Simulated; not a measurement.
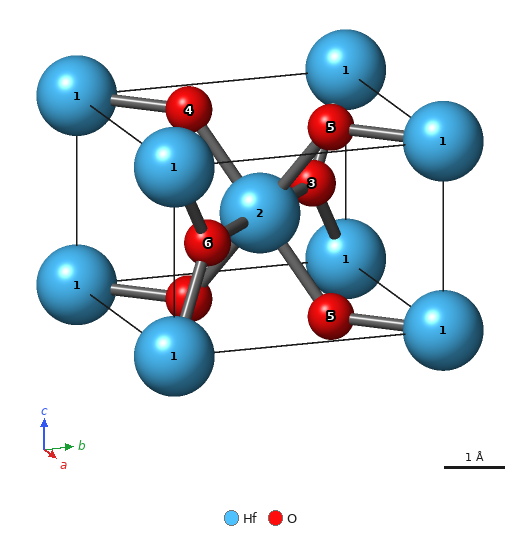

Fig. 1: The structure as given in the input (ball-and-stick view of the cell of the calculation, seen slightly off an axis; atoms are numbered from 1 in the order of the input). Near neighbours in the crystal (not all of them lie inside the picture): Hf has 6 O at 2.07 to 2.10 Å; O has 3 Hf at 2.07 to 2.10 Å.

**Single-point calculation of HfO2**

System: HfO2 (P4₂/mnm, 6 atoms in the cell).
Method: DFT, PBE, plane waves, PAW, no spin polarisation.

The structure derives from a Materials Project entry. Figures and captions count atoms from 1; the log counts them from 0 in places.

**What the program printed**
```
Engine: dft, x86_64-unknown-linux-gnu
Pseudopotentials: kind: paw
Pseudopotential: Hf, paw, valence charge 26, recommended cutoff 420 eV (normal), Hf.paw
Pseudopotential: O, paw, valence charge 6, recommended cutoff 420 eV (normal), O.paw
Functional definition: PBE
  parameter kappa = 0.804
  parameter beta = 0.06672455060314922
  exchange = pbe_x(kappa = kappa, mu = beta*pi^2/3)
  correlation = pbe_c(beta = beta)
Crystal: 6 atoms, lattice volume = 75.054 Å³
Basis set: ecut = 420 eV, 1475 PW (Γ), exchange–correlation on 128×128×96 points (64 copies of the dense FFT grid, shifted against one another)
Bands: 46, of which v1, the nominal top of the filled ones, is band 38 counted from 1 (37 counted from 0)
Symmetry: 16 space group operations
Space group: P42/mnm (ITA 136), of the structure as read, at distance tolerance 4.2e-5 Å
k-points: 105 of 972
Non-local potential: Hf, projectors of the file, l = 0: 3, l = 1: 2, l = 2: 2, l = 3: 3
Non-local potential: O, projectors of the file, l = 0: 2, l = 1: 2, l = 2: 1
PAW form: soft (Blöchl's): semilocal exchange-correlation on the pseudo side does not see the compensation charge
PAW one-centre angular grid: Hf, 590 points (default); XC on 64 Gauss nodes
PAW one-centre angular grid: O, 110 points (default); XC on 64 Gauss nodes
Initial density: superposition of atomic densities (neutral atoms: chi_scale 0, normalization atom), corrected by the library's trained network
Initial wavefunctions: pseudopotential atomic-orbital guess
Functional: x = pbe(κ = 0.804, μ = 0.2195149727645171), c = pbe(β = 0.06672455060314922)
SCF iter   1: F=—  HF=-33723.135584 eV  |F-HF|=—  |Δ(HF+E_count)|=         —  Δρ=3.14e-3  dr2=6.29e-3  ethr=1.77e-3  ⟨swp⟩=5.7  Hψ=15452  notcnv=0  defer=1
preconditioner: auto → Resta (q_TF=auto, 2.734 Å⁻¹)  ε∞=5.1  [insulator: Δε(μ)=4.085 eV  Ē_g=17.933 eV  σ=0.020 eV  W_gap=1.00  n_scr=30 (ndim 8)  ℏωp=36.4 eV  f_vac=0.085  D(μ)=0.00/eV (n_scr^D=0)  ε∞_Penn≈5.1]
SCF iter   2: F=—  HF=-33723.135662 eV  |F-HF|=—  |Δ(HF+E_count)|=   7.82e-5  Δρ=1.56e-3  dr2=1.23e-3  ethr=8.28e-6  ⟨swp⟩=2.0  Hψ=9478  notcnv=0  defer=183
SCF iter   3: F=—  HF=-33723.135829 eV  |F-HF|=—  |Δ(HF+E_count)|=   1.67e-4  Δρ=7.02e-4  dr2=3.58e-4  ethr=1.62e-6  ⟨swp⟩=2.0  Hψ=5780  notcnv=0  defer=78
automatic band count: iteration 3 solves 45 bands in place of 46: the levels show a gap, and the empty bands left out lie too high to hold charge; the band table lists the bands solved (type scf.n_extra_bands for more)
SCF iter   4: F=—  HF=-33723.135906 eV  |F-HF|=—  |Δ(HF+E_count)|=   7.69e-5  Δρ=1.58e-4  dr2=1.47e-5  ethr=4.71e-7  ⟨swp⟩=2.0  Hψ=8375  notcnv=0  defer=78
SCF iter   5: F=—  HF=-33723.135907 eV  |F-HF|=—  |Δ(HF+E_count)|=   3.78e-7  Δρ=8.41e-5  dr2=3.43e-6  ethr=1.94e-8  ⟨swp⟩=2.0  Hψ=8176  notcnv=0  defer=78
SCF iter   6: F=—  HF=-33723.135908 eV  |F-HF|=—  |Δ(HF+E_count)|=   1.67e-6  Δρ=2.76e-5  dr2=4.74e-7  ethr=4.51e-9  ⟨swp⟩=2.0  Hψ=7159  notcnv=0  defer=78
SCF iter   7: F=-33723.135909 eV  HF=-33723.135909 eV  |F-HF|=1.19e-8  |Δ(HF+E_count)|=   3.95e-7  Δρ=4.67e-6  dr2=1.71e-8  ethr=1.32e-10  ⟨swp⟩=7.5  Hψ=20210  notcnv=0
SCF 1 converged in 7 iterations: F = -33723.135909 eV  dr2 = 1.71e-8
  greatest PAW one-centre occupation: 0.999 electrons in one spin orbital (limit 2), on the Hf atom at site 1 (counted from 0), in its partial waves of l = 0
```

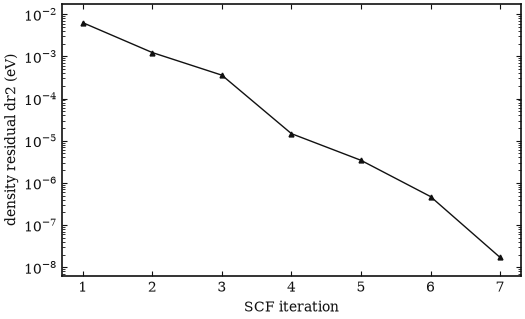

Fig. 2: Convergence of the self-consistent field: density residual dr2 against the SCF iteration. The residual falls at every step.

```
SCF converged after 7 iterations
Free energy (F): -33723.135909 eV
Harris-Foulkes:  -33723.135909 eV  (|F-HF|=1.19e-8)
Internal energy: -33723.135909 eV  (E = F + TS)
E sigma→0 (E₀):  -33723.135909 eV
Fermi energy:    14.550479 eV
--- Per-component energies (eV) ---
  E_band       = -116.386668
  E_kinetic    = 1543.143391
  E_local      = -12938.556253  (includes V_loc(G=0)·N_el)
  E_nonlocal   = -2293.288008
  E_hartree    = 5887.870081
  E_xc         = -894.927939
  E_vxc        = -908.522814  (∫ρ·V_xc dr)
  E_paw        = -14487.810529  (= ΣΔE_a)
  E_vpaw       = 2705.093074  (= ΣTr[D̂ρ^β])
  E_aug_tail   = 0.009964  (compensation charges beyond the density's cutoff)
  E_ewald      = -10539.576616
  E_smearing   = -0.000000  (= −TS)
  E_closure    = 0.000000  (closes the sum)
  Σ components = -33723.135909   (vs F -33723.135909, Δ=0.00e0)
--- Forces (eV/Å), atoms counted from 1 ---
  atom   1  Hf     0.00000000    -0.00000000     0.00000000
  atom   2  Hf     0.00000000     0.00000000     0.00000000
  atom   3  O     -0.00006753     0.00006753     0.00000000
  atom   4  O      0.00006753     0.00006753     0.00000000
  atom   5  O     -0.00006753    -0.00006753     0.00000000
  atom   6  O      0.00006753    -0.00006753     0.00000000
  max |Σ_I F_I| component: 1.73e-18 eV/Å
--- Stress (GPa, compression-positive) ---
        7.449524       0.000000       0.000000
        0.000000       7.449524       0.000000
        0.000000       0.000000       0.000246
  P = ⅓ Tr σ = 4.9664 GPa (49.664 kbar)
--- Band table (eV; the first three rows and the last of 105) ---
  k-point 0: bands = ["-47.8650", "-47.8548", "-16.8395", "-16.8395", "-16.5493", "-16.5493", "-16.4467", "-16.3807", "-5.1119", "-4.3289", "-3.2244", "-3.2244", "2.2566", "2.2566", "2.2620", "2.2939", "2.2973", "2.2973", "2.3006", "2.3006", "2.3238", "2.3313", "2.3558", "2.3566", "2.4451", "2.4451", "7.0785", "7.5609", "8.2442", "8.9492", "8.9492", "10.8074", "10.8074", "10.8392", "11.8367", "12.1975", "12.1975", "12.5256", "16.5754", "16.5855", "17.7682", "18.0343", "18.0343", "19.0758", "20.3326"]
  k-point 1: bands = ["-47.8638", "-47.8539", "-16.8289", "-16.8289", "-16.5493", "-16.5493", "-16.4831", "-16.4203", "-5.0333", "-4.2731", "-3.2683", "-3.2683", "2.2582", "2.2582", "2.2642", "2.2940", "2.2974", "2.2974", "2.3017", "2.3017", "2.3228", "2.3297", "2.3520", "2.3556", "2.4382", "2.4382", "7.1852", "7.6405", "8.3134", "8.9594", "8.9594", "10.6451", "10.8789", "10.8789", "11.5852", "12.1116", "12.1116", "12.4743", "16.7120", "16.8173", "17.7200", "18.0287", "18.0287", "19.2211", "20.2405"]
  k-point 2: bands = ["-47.8604", "-47.8516", "-16.7992", "-16.7992", "-16.5806", "-16.5500", "-16.5500", "-16.5267", "-4.8167", "-4.1249", "-3.3871", "-3.3871", "2.2628", "2.2628", "2.2713", "2.2939", "2.2976", "2.2976", "2.3047", "2.3047", "2.3199", "2.3254", "2.3420", "2.3546", "2.4201", "2.4201", "7.4887", "7.8596", "8.5181", "9.0008", "9.0008", "10.1622", "10.9931", "11.0533", "11.0533", "11.8765", "11.8765", "12.3087", "17.0315", "17.3347", "17.6173", "18.0598", "18.0598", "19.6552", "19.9791"]
  k-point 104: bands = ["-47.8441", "-47.8441", "-16.9500", "-16.9451", "-16.6249", "-16.6188", "-16.6116", "-16.6110", "-4.0092", "-3.9180", "-3.6518", "-3.5575", "2.2925", "2.2939", "2.2956", "2.2961", "2.2965", "2.2976", "2.3032", "2.3045", "2.3108", "2.3122", "2.3417", "2.3548", "2.3551", "2.3702", "8.2506", "8.4667", "8.5435", "8.7257", "9.4157", "9.5066", "10.7420", "10.7499", "11.4485", "11.4876", "12.0322", "12.0509", "17.5197", "17.6942", "18.3994", "18.5999", "18.7041", "18.7221", "21.5357"]
```

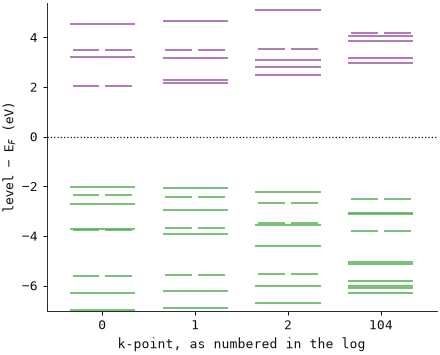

Fig. 3: Kohn–Sham levels near the Fermi level (dotted) at the few k-points that the log prints; levels within 0.02 eV of each other stand side by side. Among these points the highest filled and lowest empty levels are 4.05 eV apart, which is the gap on the mesh.

This output came from the following input.

**The input**
```yaml
crystal:
  lattice:
    - [4.782761993, 0.0, 0.0]
    - [0.0, 4.782761993, 0.0]
    - [0.0, 0.0, 3.2810830584]
  atoms:
    - { symbol: Hf, position: [0.0, 0.0, 0.0] }
    - { symbol: Hf, position: [0.5, 0.5, 0.5] }
    - { symbol: O, position: [0.1939893317, 0.8060106683, 0.5] }
    - { symbol: O, position: [0.3060106683, 0.3060106683, 0.0] }
    - { symbol: O, position: [0.6939893317, 0.6939893317, 0.0] }
    - { symbol: O, position: [0.8060106683, 0.1939893317, 0.5] }
basis:
  ecutwfc: 420
  xc_grid: 4
kpoints:
  mp_grid: { grid: [9, 9, 12] }
hamiltonian:
  xc: pbe
scf:
  occupations: { method: gaussian, width: 0.02 }
output:
  forces: true
  eigenvalues: true
  stress: true
```

Command:
```bash
dft run input.yaml --threads 1 --pin off --max-ram 2560MiB --backend cpu --events-out ev --progress --plain --runs-dir out
```

**Summary**

```csv
quantity,value
outcome,converged
space group (tolerance 0.01 Å),P4₂/mnm (136)
electrons treated,76
free energy,−33723.1359 eV
Fermi energy,14.550 eV
gap on the k-point mesh,4.05 eV
pressure,4.97 GPa
largest force (length of the vector),under 0.001 eV/Å
hardware,"1 thread of Intel Xeon (Granite Rapids), 192 GiB of memory available, shared host"
wall time,8.9 s
peak memory,0.63 GiB
```

**Notes**

Settings chosen away from the usual ones: basis.xc_grid set to 4; kpoints.mp_grid.grid set to [9, 9, 12] (from [6, 6, 8]). Spin–orbit coupling is left out, which matters for Hf.
